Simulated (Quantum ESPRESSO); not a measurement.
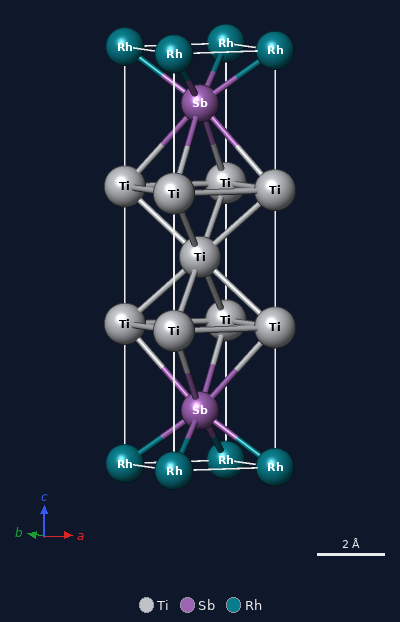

*The structure as given in the input (ball-and-stick view of the cell of the calculation, seen at an oblique angle). An atom can appear more than once, as a periodic image.*

**Band-structure run of Ti₃Sb₂Rh (part 1 of 3)**

The run: band-structure run of Ti₃Sb₂Rh (P4/mmm, 6 atoms in the cell). Method and program: Kohn-Sham DFT of a periodic cell, PBE, GBRV 1.5 LDA, no spin polarisation (Quantum ESPRESSO 7.5).

The structure was made by swapping elements on the sites of another compound; it need not be a known phase.

Output
```
This program is part of the open-source Quantum ESPRESSO suite
     for quantum simulation of materials; please cite
         "P. Giannozzi et al., J. Phys.:Condens. Matter 21 395502 (2009);
         "P. Giannozzi et al., J. Phys.:Condens. Matter 29 465901 (2017);
         "P. Giannozzi et al., J. Chem. Phys. 152 154105 (2020);
          URL
     in publications or presentations arising from this work. More details at

     IMPORTANT: XC functional enforced from input :
     Exchange-correlation= PBE
                           (   1   4   3   4   0   0   0)
     Any further DFT definition will be discarded
     Please, verify this is what you really want

     Message from routine setup:
     using ibrav=0 with symmetry is DISCOURAGED, use correct ibrav instead

     G-vector sticks info
     --------------------
     sticks:   dense  smooth     PW     G-vecs:    dense   smooth      PW
     Sum        1185     593    177               112903    40021    6705

     Using Slab Decomposition

     bravais-lattice index     =            0
     lattice parameter (alat)  =       6.4051  a.u.
     unit-cell volume          =     977.8173 (a.u.)^3
     number of atoms/cell      =            6
     number of atomic types    =            3
     number of electrons       =        81.00
     number of Kohn-Sham states=           53
     kinetic-energy cutoff     =      45.0000  Ry
     charge density cutoff     =     360.0000  Ry
     scf convergence threshold =      1.2E-09
     mixing beta               =       0.5000
     number of iterations used =            8  plain     mixing
     Exchange-correlation= PBE
                           (   1   4   3   4   0   0   0)

     celldm(1)=   6.405085  celldm(2)=   0.000000  celldm(3)=   0.000000
     celldm(4)=   0.000000  celldm(5)=   0.000000  celldm(6)=   0.000000

     crystal axes: (cart. coord. in units of alat)
               a(1) = (   1.000000   0.000000   0.000000 )
               a(2) = (   0.000000   1.000000   0.000000 )
               a(3) = (   0.000000   0.000000   3.721200 )

     reciprocal axes: (cart. coord. in units 2 pi/alat)
               b(1) = (  1.000000  0.000000  0.000000 )
               b(2) = (  0.000000  1.000000  0.000000 )
               b(3) = (  0.000000  0.000000  0.268731 )

     PseudoPot. # 1 for Ti read from file:
     ti_lda_v1.4.uspp.F.UPF
     Pseudo is Ultrasoft + core correction, Zval = 12.0
     Generated by new atomic code, or converted to UPF format
     Using radial grid of  851 points,  6 beta functions with:
                l(1) =   0
                l(2) =   0
                l(3) =   1
                l(4) =   1
                l(5) =   2
                l(6) =   2
     Q(r) pseudized with  6 coefficients,  rinner =    1.000   1.000   1.000
                                                       1.000   1.000

     PseudoPot. # 2 for Sb read from file:
     sb_lda_v1.4.uspp.F.UPF
     Pseudo is Ultrasoft + core correction, Zval = 15.0
     Generated by new atomic code, or converted to UPF format
     Using radial grid of  891 points,  6 beta functions with:
                l(1) =   0
                l(2) =   0
                l(3) =   1
                l(4) =   1
                l(5) =   2
                l(6) =   2
     Q(r) pseudized with  8 coefficients,  rinner =    1.350   1.350   1.350
                                                       1.350   1.350

     PseudoPot. # 3 for Rh read from file:
     rh_lda_v1.4.uspp.F.UPF
     Pseudo is Ultrasoft + core correction, Zval = 15.0
     Generated by new atomic code, or converted to UPF format
     Using radial grid of  969 points,  7 beta functions with:
                l(1) =   0
                l(2) =   0
                l(3) =   1
                l(4) =   1
                l(5) =   2
                l(6) =   2
                l(7) =   2
     Q(r) pseudized with  8 coefficients,  rinner =    1.200   1.200   1.200
                                                       1.200   1.200

     atomic species   valence    mass     pseudopotential
     Ti               12.00    47.86700     Ti( 1.00)
     Sb               15.00   121.76000     Sb( 1.00)
     Rh               15.00   102.90550     Rh( 1.00)

     16 Sym. Ops., with inversion, found

   Cartesian axes

     site n.     atom                  positions (alat units)
         1        Ti     tau(   1) = (   0.0000000   0.0000000   2.4737343  )
         2        Ti     tau(   2) = (   0.0000000   0.0000000   1.2474652  )
         3        Ti     tau(   3) = (   0.5000000   0.5000000   1.8605998  )
         4        Sb     tau(   4) = (   0.5000000   0.5000000   3.2305259  )
         5        Sb     tau(   5) = (   0.5000000   0.5000000   0.4906737  )
         6        Rh     tau(   6) = (   0.0000000   0.0000000   0.0000000  )

     number of k points=    30  Methfessel-Paxton smearing, width (Ry)=  0.0147
                       cart. coord. in units 2pi/alat
        k(    1) = (   0.0000000   0.0000000   0.0000000), wk =   0.0156250
        k(    2) = (   0.0000000   0.0000000  -0.1343653), wk =   0.0156250
        k(    3) = (   0.0000000   0.1250000   0.0000000), wk =   0.0625000
        k(    4) = (   0.0000000   0.1250000  -0.1343653), wk =   0.0625000
        k(    5) = (   0.0000000   0.2500000   0.0000000), wk =   0.0625000
        k(    6) = (   0.0000000   0.2500000  -0.1343653), wk =   0.0625000
        k(    7) = (   0.0000000   0.3750000   0.0000000), wk =   0.0625000
        k(    8) = (   0.0000000   0.3750000  -0.1343653), wk =   0.0625000
        k(    9) = (   0.0000000  -0.5000000   0.0000000), wk =   0.0312500
        k(   10) = (   0.0000000  -0.5000000  -0.1343653), wk =   0.0312500
        k(   11) = (   0.1250000   0.1250000   0.0000000), wk =   0.0625000
        k(   12) = (   0.1250000   0.1250000  -0.1343653), wk =   0.0625000
        k(   13) = (   0.1250000   0.2500000   0.0000000), wk =   0.1250000
        k(   14) = (   0.1250000   0.2500000  -0.1343653), wk =   0.1250000
        k(   15) = (   0.1250000   0.3750000   0.0000000), wk =   0.1250000
        k(   16) = (   0.1250000   0.3750000  -0.1343653), wk =   0.1250000
        k(   17) = (   0.1250000  -0.5000000   0.0000000), wk =   0.0625000
        k(   18) = (   0.1250000  -0.5000000  -0.1343653), wk =   0.0625000
        k(   19) = (   0.2500000   0.2500000   0.0000000), wk =   0.0625000
        k(   20) = (   0.2500000   0.2500000  -0.1343653), wk =   0.0625000
        k(   21) = (   0.2500000   0.3750000   0.0000000), wk =   0.1250000
        k(   22) = (   0.2500000   0.3750000  -0.1343653), wk =   0.1250000
        k(   23) = (   0.2500000  -0.5000000   0.0000000), wk =   0.0625000
        k(   24) = (   0.2500000  -0.5000000  -0.1343653), wk =   0.0625000
        k(   25) = (   0.3750000   0.3750000   0.0000000), wk =   0.0625000
        k(   26) = (   0.3750000   0.3750000  -0.1343653), wk =   0.0625000
        k(   27) = (   0.3750000  -0.5000000   0.0000000), wk =   0.0625000
        k(   28) = (   0.3750000  -0.5000000  -0.1343653), wk =   0.0625000
        k(   29) = (  -0.5000000  -0.5000000   0.0000000), wk =   0.0156250
        k(   30) = (  -0.5000000  -0.5000000  -0.1343653), wk =   0.0156250

     Dense  grid:   112903 G-vectors     FFT dimensions: (  40,  40, 144)

     Smooth grid:    40021 G-vectors     FFT dimensions: (  27,  27, 108)

     Check: negative core charge=   -0.000008

     Initial potential from superposition of free atoms

     starting charge      75.4998, renormalised to      81.0000

     negative rho (up, down):  5.873E-02 0.000E+00
     Starting wfcs are   60 randomized atomic wfcs

     Self-consistent Calculation

     iteration #  1     ecut=    45.00 Ry     beta= 0.50
     Davidson diagonalization with overlap
     ethr =  1.00E-02,  avg # of iterations =  6.5

     negative rho (up, down):  6.499E-02 0.000E+00

     total energy              =    -679.82207831 Ry
     estimated scf accuracy    <     319.81451414 Ry

     iteration #  2     ecut=    45.00 Ry     beta= 0.50
     Davidson diagonalization with overlap
     c_bands:  1 eigenvalues not converged
     c_bands:  1 eigenvalues not converged
     c_bands:  1 eigenvalues not converged
     c_bands:  1 eigenvalues not converged
     c_bands:  1 eigenvalues not converged
     c_bands:  1 eigenvalues not converged
     c_bands:  1 eigenvalues not converged
     c_bands:  1 eigenvalues not converged
     c_bands:  1 eigenvalues not converged
     c_bands:  1 eigenvalues not converged
     c_bands:  2 eigenvalues not converged
     c_bands:  2 eigenvalues not converged
     ethr =  1.00E-02,  avg # of iterations = 19.2

     negative rho (up, down):  3.808E-02 0.000E+00

     total energy              =    -884.24934686 Ry
     estimated scf accuracy    <    2372.45025585 Ry

     iteration #  3     ecut=    45.00 Ry     beta= 0.50
     Davidson diagonalization with overlap
     ethr =  1.00E-02,  avg # of iterations =  9.0

     negative rho (up, down):  4.886E-02 0.000E+00

     total energy              =    -906.73724441 Ry
     estimated scf accuracy    <     491.09750746 Ry

     iteration #  4     ecut=    45.00 Ry     beta= 0.50
     Davidson diagonalization with overlap
     ethr =  1.00E-02,  avg # of iterations =  4.3

     negative rho (up, down):  6.710E-02 0.000E+00

     total energy              =    -854.78851565 Ry
     estimated scf accuracy    <     323.62041427 Ry

     iteration #  5     ecut=    45.00 Ry     beta= 0.50
     Davidson diagonalization with overlap
     ethr =  1.00E-02,  avg # of iterations =  7.9

     negative rho (up, down):  6.654E-02 0.000E+00

     total energy              =    -908.11149644 Ry
     estimated scf accuracy    <     364.06423331 Ry

     iteration #  6     ecut=    45.00 Ry     beta= 0.50
     Davidson diagonalization with overlap
     ethr =  1.00E-02,  avg # of iterations =  2.1

     negative rho (up, down):  6.218E-02 0.000E+00

     total energy              =    -894.11999555 Ry
     estimated scf accuracy    <     232.20282506 Ry

     iteration #  7     ecut=    45.00 Ry     beta= 0.50
     Davidson diagonalization with overlap
     ethr =  1.00E-02,  avg # of iterations =  4.8

     negative rho (up, down):  5.753E-02 0.000E+00

     total energy              =    -899.30939715 Ry
     estimated scf accuracy    <       6.22182967 Ry

     iteration #  8     ecut=    45.00 Ry     beta= 0.50
     Davidson diagonalization with overlap
     ethr =  7.68E-03,  avg # of iterations =  5.2

     negative rho (up, down):  5.828E-02 0.000E+00

     total energy              =    -903.40825646 Ry
     estimated scf accuracy    <      63.43623220 Ry

     iteration #  9     ecut=    45.00 Ry     beta= 0.50
     Davidson diagonalization with overlap
     ethr =  7.68E-03,  avg # of iterations =  1.0

     negative rho (up, down):  6.070E-02 0.000E+00

     total energy              =    -902.07144989 Ry
     estimated scf accuracy    <      56.80577103 Ry

     iteration # 10     ecut=    45.00 Ry     beta= 0.50
     Davidson diagonalization with overlap
     ethr =  7.68E-03,  avg # of iterations =  1.6

     negative rho (up, down):  5.624E-02 0.000E+00

     total energy              =    -903.61990419 Ry
     estimated scf accuracy    <      46.56791007 Ry

     iteration # 11     ecut=    45.00 Ry     beta= 0.50
     Davidson diagonalization with overlap
     ethr =  7.68E-03,  avg # of iterations =  2.5

     negative rho (up, down):  5.558E-02 0.000E+00

     total energy              =    -903.51160597 Ry
     estimated scf accuracy    <      34.13372332 Ry

     iteration # 12     ecut=    45.00 Ry     beta= 0.50
     Davidson diagonalization with overlap
     ethr =  7.68E-03,  avg # of iterations =  1.0

     negative rho (up, down):  5.450E-02 0.000E+00

     total energy              =    -902.25346227 Ry
     estimated scf accuracy    <      27.18866392 Ry

     iteration # 13     ecut=    45.00 Ry     beta= 0.50
     Davidson diagonalization with overlap
     ethr =  7.68E-03,  avg # of iterations =  1.3

     negative rho (up, down):  5.554E-02 0.000E+00

     total energy              =    -902.32601556 Ry
     estimated scf accuracy    <      12.45287048 Ry

     iteration # 14     ecut=    45.00 Ry     beta= 0.50
     Davidson diagonalization with overlap
     ethr =  7.68E-03,  avg # of iterations =  1.3

     negative rho (up, down):  5.501E-02 0.000E+00

     total energy              =    -903.26013276 Ry
     estimated scf accuracy    <      15.64004101 Ry

     iteration # 15     ecut=    45.00 Ry     beta= 0.50
     Davidson diagonalization with overlap
     ethr =  7.68E-03,  avg # of iterations =  1.0

     negative rho (up, down):  5.632E-02 0.000E+00

     total energy              =    -898.88430775 Ry
     estimated scf accuracy    <      23.36489254 Ry

     iteration # 16     ecut=    45.00 Ry     beta= 0.50
     Davidson diagonalization with overlap
     ethr =  7.68E-03,  avg # of iterations =  5.0

     negative rho (up, down):  5.849E-02 0.000E+00

     total energy              =    -900.40411660 Ry
     estimated scf accuracy    <       1.59015658 Ry

     iteration # 17     ecut=    45.00 Ry     beta= 0.50
     Davidson diagonalization with overlap
     ethr =  1.96E-03,  avg # of iterations =  5.8

     negative rho (up, down):  5.335E-02 0.000E+00

     total energy              =    -892.86003060 Ry
     estimated scf accuracy    <      43.64211079 Ry

     iteration # 18     ecut=    45.00 Ry     beta= 0.50
     Davidson diagonalization with overlap
     ethr =  1.96E-03,  avg # of iterations =  6.6

     negative rho (up, down):  5.436E-02 0.000E+00

     total energy              =    -900.23942402 Ry
     estimated scf accuracy    <      10.57007262 Ry

     iteration # 19     ecut=    45.00 Ry     beta= 0.50
     Davidson diagonalization with overlap
     ethr =  1.96E-03,  avg # of iterations =  3.7

     negative rho (up, down):  5.338E-02 0.000E+00

     total energy              =    -901.02858308 Ry
     estimated scf accuracy    <       3.06662220 Ry

     iteration # 20     ecut=    45.00 Ry     beta= 0.50
     Davidson diagonalization with overlap
     ethr =  1.96E-03,  avg # of iterations =  1.6

     negative rho (up, down):  5.338E-02 0.000E+00

     total energy              =    -900.71382558 Ry
     estimated scf accuracy    <       5.68594293 Ry

     iteration # 21     ecut=    45.00 Ry     beta= 0.50
     Davidson diagonalization with overlap
     ethr =  1.96E-03,  avg # of iterations =  1.0

     negative rho (up, down):  5.374E-02 0.000E+00

     total energy              =    -900.35283967 Ry
     estimated scf accuracy    <       3.66504540 Ry

     iteration # 22     ecut=    45.00 Ry     beta= 0.50
     Davidson diagonalization with overlap
     ethr =  1.96E-03,  avg # of iterations =  2.1

     negative rho (up, down):  5.370E-02 0.000E+00

     total energy              =    -900.41282809 Ry
     estimated scf accuracy    <       2.16927850 Ry

     iteration # 23     ecut=    45.00 Ry     beta= 0.50
     Davidson diagonalization with overlap
     ethr =  1.96E-03,  avg # of iterations =  1.0

     negative rho (up, down):  5.372E-02 0.000E+00

     total energy              =    -900.26923365 Ry
     estimated scf accuracy    <       2.24222430 Ry

     iteration # 24     ecut=    45.00 Ry     beta= 0.50
     Davidson diagonalization with overlap
     ethr =  1.96E-03,  avg # of iterations =  1.2

     negative rho (up, down):  5.395E-02 0.000E+00

     total energy              =    -900.15430428 Ry
     estimated scf accuracy    <       1.65862654 Ry

     iteration # 25     ecut=    45.00 Ry     beta= 0.50
     Davidson diagonalization with overlap
     ethr =  1.96E-03,  avg # of iterations =  1.9

     negative rho (up, down):  5.400E-02 0.000E+00

     total energy              =    -900.18248300 Ry
     estimated scf accuracy    <       0.73163620 Ry

     iteration # 26     ecut=    45.00 Ry     beta= 0.50
     Davidson diagonalization with overlap
     ethr =  9.03E-04,  avg # of iterations =  1.8

     negative rho (up, down):  5.429E-02 0.000E+00

     total energy              =    -900.03614240 Ry
     estimated scf accuracy    <       0.76112633 Ry

     iteration # 27     ecut=    45.00 Ry     beta= 0.50
     Davidson diagonalization with overlap
     ethr =  9.03E-04,  avg # of iterations =  5.9
```

Time and hardware: the PBE band structure behind this (6 atoms in its input) took 12 min of wall time on one thread of Intel Xeon Platinum 8488C (Sapphire Rapids). The host was shared, so the time is rough.
